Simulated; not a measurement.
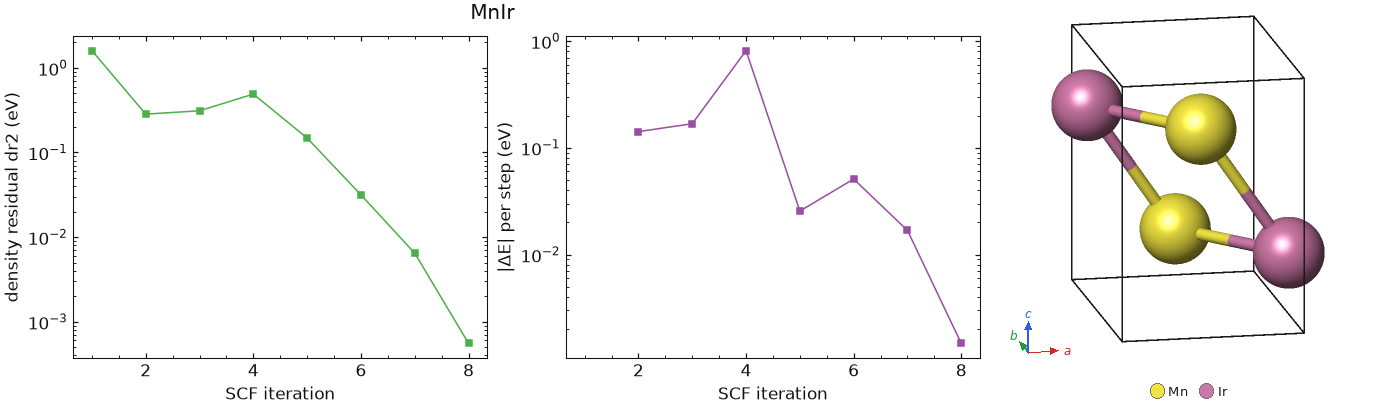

Beside the plot: the structure in its conventional cell.

The plot shows the SCF iterations of a calculation: density residual dr2, step-to-step change of the Harris–Foulkes energy. dr2 is the charge part; the magnetisation has a residual of its own.

System: MnIr (P-1, 4 atoms in the cell).
Method: DFT r2SCAN, scalar-relativistic, plane waves, PAW; cutoff 500 eV, 12×8×8 k-mesh, Gaussian smearing of 0.15 eV, collinear spins.

**How did this run end?**

It did not finish: the time limit cut it off after 8 iterations. The residual is still falling at the last step (down to 6 × 10⁻⁴).

**Read the residual at the first and at the last step drawn.**

It starts near 1.6 and ends near 6 × 10⁻⁴ eV.

Run time: the r2SCAN single point behind this was stopped at its time limit after 3.1 min of wall time on 2 threads of Intel Xeon at 2.5 GHz (Skylake/Cascade Lake). Shared host; development build.
